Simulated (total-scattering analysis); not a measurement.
# Heat capacity and thermal expansion of zinc-blende CdSe

512 atoms of zinc-blende CdSe were heated step by step at zero pressure. The method: classical molecular dynamics, Stillinger-Weber II-VI potential (Zhou et al., Phys. Rev. B 88, 085309 (2013)). Each point is an average over 5.2 ps; the energy holds the mean potential energy and 3/2 kT of motion.

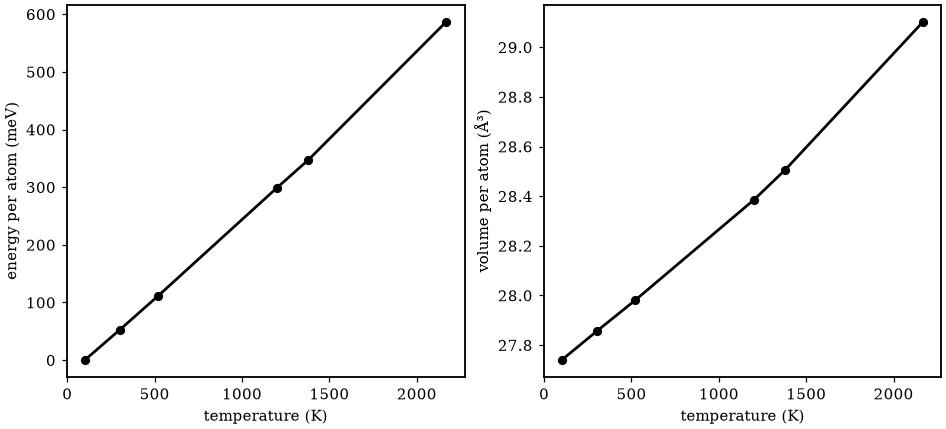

In the crystal the energy rises in a nearly straight line. Up to 520 K its slope is 3.08 k per atom (k is Boltzmann's constant). Classical mechanics gives 3 k for atoms on harmonic springs, half in motion and half in the springs: the rule of Dulong and Petit. Quantum effects, which this run leaves out, would lower it at low temperature. The volume per atom grows with it. A straight line up to 520 K means a linear expansion coefficient of 6.9 × 10⁻⁶ per K (a third of the relative slope of the volume). That is this potential's value, not a measured one. None of the runs shown melted in its few picoseconds. A small perfect crystal without a surface can be heated well beyond its melting point before it melts.

Values given without a source come from calculations.

Measured cost: 29 s on 1 thread of AMD EPYC 7R43 (Zen 3), shared host (LAMMPS, dynamics of 29001 steps in all, CdSe, 512 atoms).
